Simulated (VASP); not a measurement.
# Run report: KTaO3, single-point calculation

System: KTaO3 (P4/mmm, 5 atoms in the cell).
Method: DFT, plane waves, PAW, settings varied from a PBE run (VASP 6.6.1).

The structure derives from an entry of the Crystallography Open Database. The geometry comes from this level: r2SCAN (a point of a series of strains).

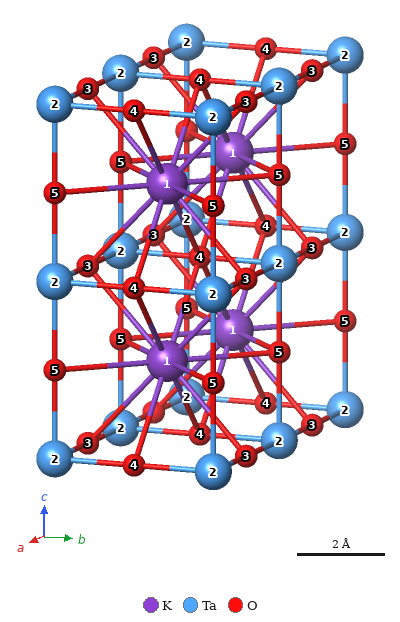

The input geometry (ball-and-stick view of the cell of the calculation, repeated 2 × 1 × 2, seen slightly off an axis; atoms are numbered from 1 in the order of the input). An atom can appear more than once, as a periodic image.

## INCAR
```
ENCUT = 520.000000
SIGMA = 0.020000
EDIFF = 1.00e-07
GGA = PE
PREC = Accurate
IBRION = -1
ISIF = 2
ISMEAR = -1
NBANDS = 27
NSW = 0
LASPH = .TRUE.
LCHARG = .FALSE.
LWAVE = .FALSE.
LREAL = .FALSE.
ALGO = VeryFast
AMIX = 0.2
BMIX = 0.0001
NELM = 83
```

## KPOINTS
```
KPOINTS created by Atomic Simulation Environment
0
Gamma
6 6 6
0 0 0
```

## POSCAR
```
K  Ta O
 1.0000000000000000
     3.9901309586000000    0.0000000000000000    0.0000000000000000
     0.0000000000000000    3.9901309586000000    0.0000000000000000
     0.0000000000000000    0.0000000000000000    4.2020069124999999
 K   Ta  O
   1   1   3
Cartesian
  1.9950654793000000  1.9950654793000000  2.1010034562500000
  0.0000000000000000  0.0000000000000000  0.0000000000000000
  1.9950654793000000  0.0000000000000000  0.0000000000000000
  0.0000000000000000  1.9950654793000000  0.0000000000000000
  0.0000000000000000  0.0000000000000000  2.1010034562500000
```

Machine: 1 CPU thread, shared host.

Launch command:
```bash
mpirun -np 1 vasp_std
```

## OSZICAR
```
N       E                     dE             d eps       ncg     rms          rms(c)
RMM:   1     0.301167374445E+03    0.30117E+03   -0.17487E+04  1080   0.120E+03
RMM:   2     0.251199542538E+02   -0.27605E+03   -0.44581E+03  1080   0.317E+02
RMM:   3    -0.709590723437E+01   -0.32216E+02   -0.95808E+02  1080   0.155E+02
RMM:   4    -0.387526193606E+02   -0.31657E+02   -0.25115E+02  1080   0.859E+01
RMM:   5    -0.462374796353E+02   -0.74849E+01   -0.69760E+01  1080   0.459E+01
RMM:   6    -0.482607403282E+02   -0.20233E+01   -0.19865E+01  1080   0.252E+01
RMM:   7    -0.489760611673E+02   -0.71532E+00   -0.70442E+00  1080   0.152E+01
RMM:   8    -0.492842418805E+02   -0.30818E+00   -0.29989E+00  1080   0.934E+00
RMM:   9    -0.496653669153E+02   -0.38113E+00   -0.37395E+00  3435   0.636E+00
RMM:  10    -0.497218022503E+02   -0.56435E-01   -0.53464E-01  3953   0.215E+00
RMM:  11    -0.497346257326E+02   -0.12823E-01   -0.11727E-01  4059   0.109E+00
RMM:  12    -0.497389823657E+02   -0.43566E-02   -0.37046E-02  4101   0.591E-01    0.312E+01
RMM:  13    -0.422442517201E+02    0.74947E+01   -0.10976E+01  3927   0.153E+01    0.202E+01
RMM:  14    -0.411032188050E+02    0.11410E+01   -0.64792E+00  3905   0.107E+01    0.101E+01
RMM:  15    -0.412482421967E+02   -0.14502E+00   -0.26774E+00  3731   0.790E+00    0.756E+00
RMM:  16    -0.409390722573E+02    0.30917E+00   -0.74807E-01  3602   0.411E+00    0.464E-01
RMM:  17    -0.409589606616E+02   -0.19888E-01   -0.13705E-01  3264   0.164E+00    0.100E+00
RMM:  18    -0.409458084590E+02    0.13152E-01   -0.13514E-02  3149   0.644E-01    0.712E-01
RMM:  19    -0.409398695306E+02    0.59389E-02   -0.42148E-02  3136   0.949E-01    0.437E-01
RMM:  20    -0.409390427113E+02    0.82682E-03   -0.30154E-03  3181   0.296E-01    0.140E-01
RMM:  21    -0.409390419946E+02    0.71677E-06   -0.14944E-03  3532   0.169E-01    0.791E-02
RMM:  22    -0.409391081685E+02   -0.66174E-04   -0.62064E-04  3873   0.980E-02    0.187E-02
RMM:  23    -0.409391313092E+02   -0.23141E-04   -0.23570E-04  3868   0.619E-02    0.154E-02
RMM:  24    -0.409391485468E+02   -0.17238E-04   -0.17410E-04  4012   0.422E-02    0.128E-02
RMM:  25    -0.409391572441E+02   -0.86972E-05   -0.78157E-05  3934   0.284E-02    0.107E-02
RMM:  26    -0.409391627423E+02   -0.54982E-05   -0.50487E-05  3781   0.211E-02    0.892E-03
RMM:  27    -0.409391645015E+02   -0.17593E-05   -0.26785E-05  3721   0.186E-02    0.833E-04
RMM:  28    -0.409391662185E+02   -0.17170E-05   -0.16963E-05  3600   0.124E-02    0.150E-03
RMM:  29    -0.409391671173E+02   -0.89873E-06   -0.80111E-06  3240   0.870E-03    0.151E-03
RMM:  30    -0.409391676623E+02   -0.54499E-06   -0.52683E-06  2991   0.662E-03    0.190E-03
RMM:  31    -0.409391680380E+02   -0.37574E-06   -0.28676E-06  2801   0.515E-03    0.135E-03
RMM:  32    -0.409391682877E+02   -0.24968E-06   -0.18978E-06  2615   0.400E-03    0.706E-04
RMM:  33    -0.409391683971E+02   -0.10944E-06   -0.10724E-06  2396   0.302E-03    0.752E-04
RMM:  34    -0.409391684982E+02   -0.10104E-06   -0.70516E-07  2317   0.246E-03    0.514E-04
RMM:  35    -0.409391685508E+02   -0.52685E-07   -0.46678E-07  2139   0.193E-03
   1 F= -.40939169E+02 E0= -.40939169E+02  d E =-.248206E-13
```

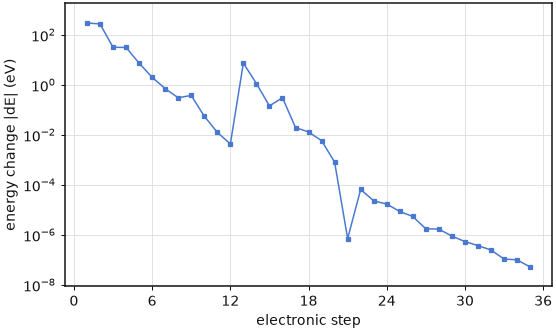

Convergence of the self-consistent field: energy change |dE| against the electronic step. It takes 35 electronic steps.

## Parts of OUTCAR
```
k-points           NKPTS =     40   k-points in BZ     NKDIM =     40   number of bands    NBANDS=     27

   NELECT =      38.0000    total number of electrons

   dimension x,y,z NGX =    30 NGY =   30 NGZ =   32
   dimension x,y,z NGXF=    60 NGYF=   60 NGZF=   64

  energy-cutoff  :      520.00
  volume of cell :       66.90
      direct lattice vectors                 reciprocal lattice vectors
     3.990130959  0.000000000  0.000000000     0.250618341  0.000000000  0.000000000
     0.000000000  3.990130959  0.000000000     0.000000000  0.250618341  0.000000000
     0.000000000  0.000000000  4.202006912     0.000000000  0.000000000  0.237981522

 k-points in reciprocal lattice and weights: KPOINTS created by Atomic Simulation Env
   0.00000000  0.00000000  0.00000000       0.005
   0.16666667  0.00000000  0.00000000       0.019
   0.33333333  0.00000000  0.00000000       0.019
   0.50000000  0.00000000  0.00000000       0.009
   0.16666667  0.16666667  0.00000000       0.019
   0.33333333  0.16666667  0.00000000       0.037
   0.50000000  0.16666667  0.00000000       0.019
   0.33333333  0.33333333  0.00000000       0.019
   0.50000000  0.33333333  0.00000000       0.019
   0.50000000  0.50000000  0.00000000       0.005
   0.00000000  0.00000000  0.16666667       0.009
   0.16666667  0.00000000  0.16666667       0.037
   0.33333333  0.00000000  0.16666667       0.037
   0.50000000  0.00000000  0.16666667       0.019
   0.16666667  0.16666667  0.16666667       0.037
   0.33333333  0.16666667  0.16666667       0.074
   0.50000000  0.16666667  0.16666667       0.037
   0.33333333  0.33333333  0.16666667       0.037
   0.50000000  0.33333333  0.16666667       0.037
   0.50000000  0.50000000  0.16666667       0.009
   0.00000000  0.00000000  0.33333333       0.009
   0.16666667  0.00000000  0.33333333       0.037
   0.33333333  0.00000000  0.33333333       0.037
   0.50000000  0.00000000  0.33333333       0.019
   0.16666667  0.16666667  0.33333333       0.037
   0.33333333  0.16666667  0.33333333       0.074
   0.50000000  0.16666667  0.33333333       0.037
   0.33333333  0.33333333  0.33333333       0.037
   0.50000000  0.33333333  0.33333333       0.037
   0.50000000  0.50000000  0.33333333       0.009
   0.00000000  0.00000000  0.50000000       0.005
   0.16666667  0.00000000  0.50000000       0.019
   0.33333333  0.00000000  0.50000000       0.019
   0.50000000  0.00000000  0.50000000       0.009
   0.16666667  0.16666667  0.50000000       0.019
   0.33333333  0.16666667  0.50000000       0.037
   0.50000000  0.16666667  0.50000000       0.019
   0.33333333  0.33333333  0.50000000       0.019
   0.50000000  0.33333333  0.50000000       0.019
   0.50000000  0.50000000  0.50000000       0.005

 E-fermi :   2.0355

 k-point     1 :       0.0000    0.0000    0.0000
  band No.  band energies     occupation
      1     -32.9365      2.00000
      2     -32.9365      2.00000
      3     -32.8905      2.00000
      4     -25.9146      2.00000
      5     -16.0519      2.00000
      6     -15.4819      2.00000
      7     -14.8756      2.00000
      8      -9.4994      2.00000
      9      -9.4255      2.00000
     10      -9.4255      2.00000
     11      -1.1205      2.00000
     12      -0.9604      2.00000
     13      -0.9604      2.00000
     14       0.2704      2.00000
     15       0.5021      2.00000
     16       0.5021      2.00000
     17       0.7946      2.00000
     18       0.9105      2.00000
     19       0.9105      2.00000
     20       3.4785      0.00000
     21       3.4785      0.00000
     22       3.5417      0.00000
     23       6.9087      0.00000
     24       7.9570      0.00000
     25       8.0146      0.00000
     26       9.4006      0.00000
     27      12.6992      0.00000

 k-point     2 :       0.1667    0.0000    0.0000
  band No.  band energies     occupation
      1     -32.9585      2.00000
      2     -32.9357      2.00000
      3     -32.8897      2.00000
      4     -25.9088      2.00000
      5     -15.9445      2.00000
      6     -15.3541      2.00000
      7     -14.8793      2.00000
      8      -9.4901      2.00000
      9      -9.4158      2.00000
     10      -9.4004      2.00000
     11      -1.7050      2.00000
     12      -1.1531      2.00000
     13      -0.9975      2.00000
     14      -0.1226      2.00000
     15       0.0458      2.00000
     16       0.1172      2.00000
     17       0.5762      2.00000
     18       0.6826      2.00000
     19       0.8599      2.00000
     20       3.5158      0.00000
     21       4.2777      0.00000
     22       4.3278      0.00000
     23       7.0475      0.00000
     24       8.2386      0.00000
     25       9.4697      0.00000
     26       9.9664      0.00000
     27      12.5326      0.00000

 k-point     3 :       0.3333    0.0000    0.0000
  band No.  band energies     occupation
      1     -33.0021      2.00000
      2     -32.9341      2.00000
      3     -32.8880      2.00000
      4     -25.8973      2.00000
      5     -15.8593      2.00000
      6     -14.9766      2.00000
      7     -14.8232      2.00000
      8      -9.4714      2.00000
      9      -9.3962      2.00000
     10      -9.3494      2.00000
     11      -3.3196      2.00000
     12      -1.2223      2.00000
     13      -1.1118      2.00000
     14      -0.7328      2.00000
     15      -0.5240      2.00000
     16      -0.3931      2.00000
     17       0.2855      2.00000
     18       0.6135      2.00000
     19       0.7752      2.00000
     20       3.5929      0.00000
     21       5.6447      0.00000
     22       5.6697      0.00000
     23       7.1986      0.00000
     24       8.8838      0.00000
     25      10.1103      0.00000
     26      10.6812      0.00000
     27      11.9410      0.00000

 k-point     4 :       0.5000    0.0000    0.0000
  band No.  band energies     occupation
      1     -33.0236      2.00000
      2     -32.9332      2.00000
      3     -32.8872      2.00000
      4     -25.8915      2.00000
      5     -15.8496      2.00000
      6     -14.9276      2.00000
      7     -14.5859      2.00000
      8      -9.4620      2.00000
      9      -9.3864      2.00000
     10      -9.3235      2.00000
     11      -4.1054      2.00000
     12      -1.2616      2.00000
     13      -1.2061      2.00000
     14      -0.9702      2.00000
     15      -0.6998      2.00000
     16      -0.5755      2.00000
     17       0.1649      2.00000
     18       0.5919      2.00000
     19       0.7360      2.00000
     20       3.6327      0.00000
     21       6.3213      0.00000
     22       6.3272      0.00000
     23       7.2430      0.00000
     24       9.3191      0.00000
     25      10.4137      0.00000
     26      11.0266      0.00000
     27      12.4079      0.00000

 k-point     5 :       0.1667    0.1667    0.0000
  band No.  band energies     occupation
      1     -32.9579      2.00000
      2     -32.9575      2.00000
      3     -32.8888      2.00000
      4     -25.9036      2.00000
      5     -15.7780      2.00000
      6     -15.2855      2.00000
      7     -14.8748      2.00000
      8      -9.4795      2.00000
      9      -9.4438      2.00000
     10      -9.3633      2.00000
     11      -1.7799      2.00000
     12      -1.6689      2.00000
     13      -1.1906      2.00000
     14      -0.8392      2.00000
     15      -0.3597      2.00000
     16       0.4310      2.00000
     17       0.4389      2.00000
     18       0.4661      2.00000
     19       0.6674      2.00000
     20       4.2427      0.00000
     21       4.3682      0.00000
     22       4.8329      0.00000
     23       7.2039      0.00000
     24       9.0308      0.00000
     25       9.5823      0.00000
     26      10.2876      0.00000
     27      12.1114      0.00000

 [... the levels of 34 k-points are left out ...]

 k-point    40 :       0.5000    0.5000    0.5000
  band No.  band energies     occupation
      1     -33.0177      2.00000
      2     -33.0177      2.00000
      3     -32.9261      2.00000
      4     -25.8695      2.00000
      5     -14.5635      2.00000
      6     -14.5635      2.00000
      7     -14.2251      2.00000
      8      -9.6647      2.00000
      9      -9.6647      2.00000
     10      -9.6469      2.00000
     11      -4.1607      2.00000
     12      -4.0604      2.00000
     13      -3.2093      2.00000
     14      -2.6593      2.00000
     15      -2.1634      2.00000
     16      -2.1634      2.00000
     17       1.3885      2.00000
     18       1.4845      2.00000
     19       1.4845      2.00000
     20       7.3458      0.00000
     21       7.3458      0.00000
     22       7.7456      0.00000
     23      10.0890      0.00000
     24      10.0890      0.00000
     25      10.4062      0.00000
     26      11.8870      0.00000
     27      13.2588      0.00000

  Total        0.7228881      0.7228881     -5.4970553      0.0000000      0.0000000      0.0000000
  in kB       17.3121333     17.3121333   -131.6465930      0.0000000      0.0000000      0.0000000
  external PRESSURE =     -32.3407755 kB  Pullay stress =       0.0000000 kB

 POSITION                                       TOTAL-FORCE (eV/Angst)
 -----------------------------------------------------------------------------------
      1.99507      1.99507      2.10100         0.000000      0.000000      0.000000
      0.00000      0.00000      0.00000         0.000000      0.000000      0.000000
      1.99507      0.00000      0.00000         0.000000      0.000000      0.000000
      0.00000      1.99507      0.00000         0.000000      0.000000      0.000000
      0.00000      0.00000      2.10100         0.000000      0.000000      0.000000
 -----------------------------------------------------------------------------------
    total drift:                                0.000000     -0.000000      0.000000

  FREE ENERGIE OF THE ION-ELECTRON SYSTEM (eV)
  ---------------------------------------------------
  free  energy   TOTEN  =       -40.9391685508 eV

  energy  without entropy=      -40.9391685508  energy(sigma->0) =      -40.93916855
```

## Summary

- outcome: converged
- space group (tolerance 0.01 Å): P4/mmm (123)
- electrons treated: 38
- free energy: −40.9392 eV
- Fermi energy: 2.035 eV
- band gap: 1.99 eV
- pressure: −3.23 GPa
- largest force (length of the vector): under 0.001 eV/Å
- wall time: 2.1 min
- peak memory: 0.22 GiB

## Notes

Settings chosen away from the usual ones: ALGO = VeryFast; AMIX = 0.2; BMIX = 0.0001; NELM = 83. Spin–orbit coupling is left out, which matters for Ta.

Hardware: one MPI rank of Intel Xeon Platinum 8488C. The machine was shared with other jobs.
